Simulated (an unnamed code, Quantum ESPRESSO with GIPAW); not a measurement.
# 19F: calculated shieldings against measured shifts

The shieldings are calculated: GIPAW with PBE, plane-wave PAW files from pslibrary 1.0.0 recipes, without spin-orbit coupling and without the macroscopic shape term, which differs by a few ppm between crystals (Quantum ESPRESSO with GIPAW, a patched development version). 

Measured isotropic shifts (zero at CFCl3) beside calculated shieldings:

```tsv
crystal	space group	site	geometry	measured δ (ppm)	σ_iso (ppm)	source
CaF2	Fm-3m	bound to Ca4	as given	-108	212.2	arXiv:1105.1645 (2011)
KF	Fm-3m	bound to K6	atoms relaxed	-133.3	259.1	arXiv:1105.1645 (2011)
LiF	Fm-3m	bound to Li6	atoms relaxed	-204.3	361.9	arXiv:1105.1645 (2011)
MgF2	P4_2/mnm	bound to Mg3	as given	-197.3	354.9	arXiv:1105.1645 (2011)
NaF	Fm-3m	bound to Na6	atoms relaxed	-224.2	386.1	arXiv:1105.1645 (2011)
ZnF2	P4_2/mnm	bound to Zn3	as given	-200.7	345.8	arXiv:1105.1645 (2011)
BaF2	Fm-3m	bound to Ba4	as given	-14.3	138.3	arXiv:1105.1645 (2011)
CdF2	Fm-3m	bound to Cd4	as given	-190.7	336.4	arXiv:1105.1645 (2011)
ScF3	Pm-3m	bound to Sc2	as given	-36	91.0	arXiv:1105.1645 (2011)
BaLiF3	Pm-3m	bound to Li2Ba4	as given	-98.2	230.3	arXiv:1105.1645 (2011)
```

**Question.** What straight line links the two, and how large is the scatter?

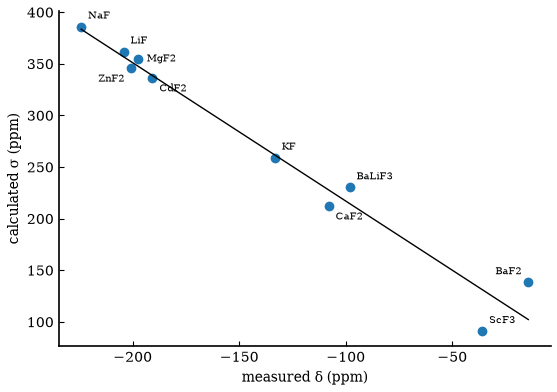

Calculated shielding against measured shift, with the fitted line.

Least squares over all points gives σ = 83.1 − 1.340 δ. Shifts read back from the line scatter by 14 ppm r.m.s. over a range of 210 ppm. The misses (ppm): CaF2 +11.6, KF +2.0, LiF -3.8, MgF2 -5.6, NaF -1.9, ZnF2 +4.6, BaF2 -26.9, CdF2 +1.6, ScF3 +30.1, BaLiF3 -11.7. CaF2 and ScF3 are of another kind (F bound to cations with low empty d or f shells (Ca, Sc, Ti, La and kin; for O also their heavier kin), which semilocal functionals deshield too much). Without them σ = 115.1 − 1.181 δ, with a scatter of 5.9 ppm, and the points left out miss that line by +26 and +56 ppm. The slope has a standard error of 0.04: over these points differences of shielding come out too large, though single compounds at the ends of the range weigh much in that.

Wall times in the study that this comes from, which may hold more runs than are used here (PBE), on shared hosts:

| program | run | formula | atoms | k-mesh | cutoff | hardware | runs | wall time |
| --- | --- | --- | --- | --- | --- | --- | --- | --- |
| unnamed code | SCF and fields at the nuclei | BaLiF3; CdF2 | 3 to 5 | 4×4×4 to 6×6×6 | 420 eV | 2 threads of Arm Neoverse V2 | 2 | 1.3 to 1.4 s each |
| unnamed code | SCF and fields at the nuclei | ScF3 | 4 | 4×4×4 | 420 eV | 2 threads of Arm Neoverse N1 | 1 | 4.2 s |
| unnamed code | SCF and fields at the nuclei | BaF2 | 3 | 5×5×5 | 420 eV | 4 threads of Arm Neoverse V1 | 1 | 1.6 s |
| unnamed code | SCF and fields at the nuclei | ZnF2 | 6 | 4×4×6 | 420 eV | 4 threads of Intel Xeon Platinum 8488C (Sapphire Rapids) | 1 | 0.81 s |
| unnamed code | SCF and fields at the nuclei | NaF; LiF; KF | 2 | 6×6×6 to 8×8×8 | 420 eV | 1 thread of Intel Xeon at 2.80GHz (Skylake/Cascade Lake) | 3 | 2.1 to 7.1 s each |
| unnamed code | SCF and fields at the nuclei | MgF2 | 6 | 4×4×6 | 420 eV | 4 threads of Arm Neoverse V2 | 1 | 0.76 s |
| unnamed code | SCF and fields at the nuclei | CaF2 | 3 | 5×5×5 | 420 eV | 4 threads of Arm Neoverse N1 | 1 | 0.89 s |

Each time is that of one step. Some steps read the files of earlier runs, which need not all be listed here.

[Logs are printed without paths, hosts, clocks, repeated set-up lines and the standing remarks that a program may print on its own settings, such as how far it seeks lower states.]

[Hosts, paths, dates, database ids (printed as entryN), source tags and the programs' standing remarks are cut or masked in the printed files.]

[This study's Quantum ESPRESSO runs used a patched development version (8.0dev).]
